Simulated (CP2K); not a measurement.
Consider SiNi.

```yaml
crystal:
  lattice:
    - [2.94277, 0.00000, 0.00000]
    - [0.00000, 3.28033, 0.00000]
    - [0.00000, 0.00000, 4.67745]
  atoms:
    - { symbol: Ni, position: [0.50000, 0.50000, 0.34250] }
    - { symbol: Ni, position: [0.00000, 0.00000, 0.65750] }
    - { symbol: Si, position: [0.50000, 0.50000, 0.84314] }
    - { symbol: Si, position: [0.00000, 0.00000, 0.15686] }
```

Space group Pmmn; a structure from a database of computed crystals, not necessarily the ambient phase; computed pressure about 7 GPa in this cell; spin-polarised, but the moments vanished.

Method: CP2K, Kohn-Sham DFT of a periodic cell, PBE, GTH-PBE with UZH-TZVP basis (short-range sets on d metals).

What will maps of the electron localisation function of the up spins show?

Si–Ni (2.34 Å): the ELF peaks at about 0.60 in the valence shell of Si, 0.8 Å from its nucleus, and is about 0.30 at the midpoint.

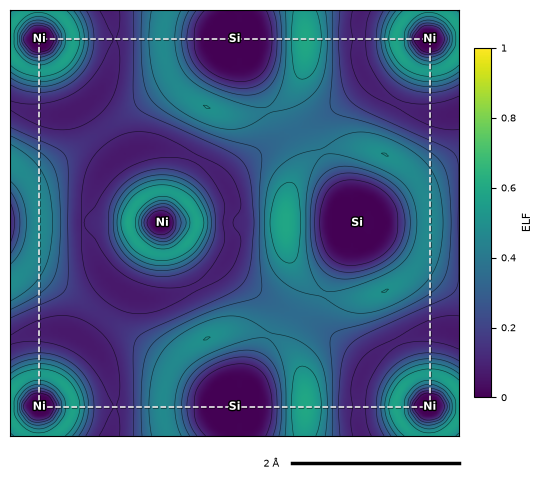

Computed electron localisation function of the up spins on the (11̄0) plane of the conventional cell. 

The PBE single point behind this (4 atoms in its input) took 3 min of wall time on 2 MPI ranks of Arm Neoverse N1. The command was `OMP_NUM_THREADS=1 mpirun -n 2 cp2k.psmp -i sini_scf.inp -o sini_scf.out`. The host was shared with other jobs, which can slow a run.
